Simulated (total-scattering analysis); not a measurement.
# Picking out the neighbours of Ti in disordered 58SiO₂–16TiO₂–26K₂O (mol %)

999 atoms of disordered 58SiO₂–16TiO₂–26K₂O (mol %) at 1800 K were simulated by classical molecular dynamics, Morse and Coulomb pair potential with partial charges (Pedone, Malavasi, Menziani, Cormack and Segre, J. Phys. Chem. B 110, 11780 (2006)). The density is 2.14 g/cm³. All curves are averages over 8.0 ps. How it was made: 999 atoms placed at random at 2.48 g/cm³, melted at 4000 K for 8 ps, cooled at 150 K/ps. F(Q) was worked out twice from the same atoms, with all Ti as ⁴⁶Ti and as ⁴⁸Ti.

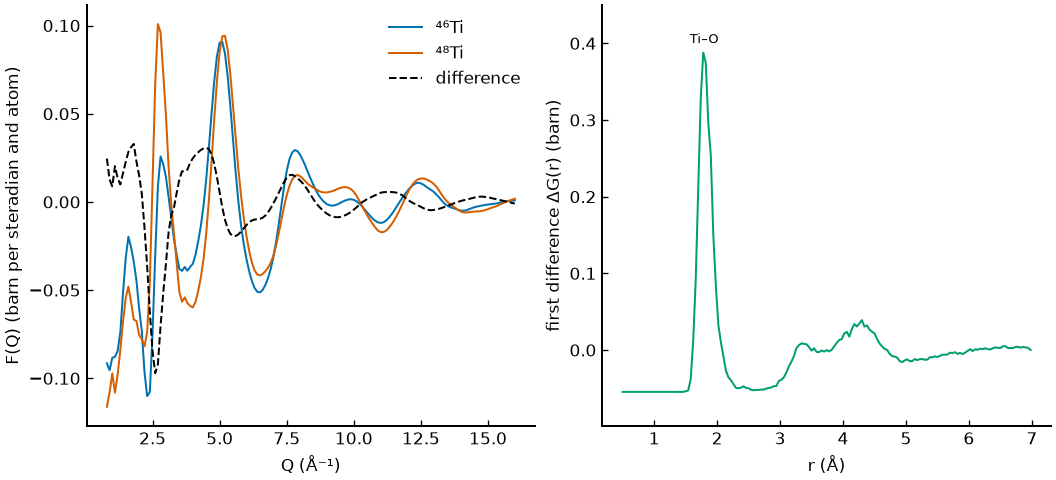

⁴⁶Ti scatters neutrons with a length of 4.72 fm, ⁴⁸Ti with −5.86 fm. All other atoms scatter as before, so in the difference of the two F(Q) every pair without Ti cancels. The right panel shows the same difference by distance, taken straight from the pair functions: a peak at 1.79 Å for Ti–O. The negative length of ⁴⁸Ti turns the waves of its pairs with other elements upside down.

Cost of the run (LAMMPS, dynamics of 36979 steps in all, K58Ti18Si64O193, 999 atoms): 2.7 min of wall time on 1 thread of Intel Xeon Platinum 8488C (Sapphire Rapids), shared host.
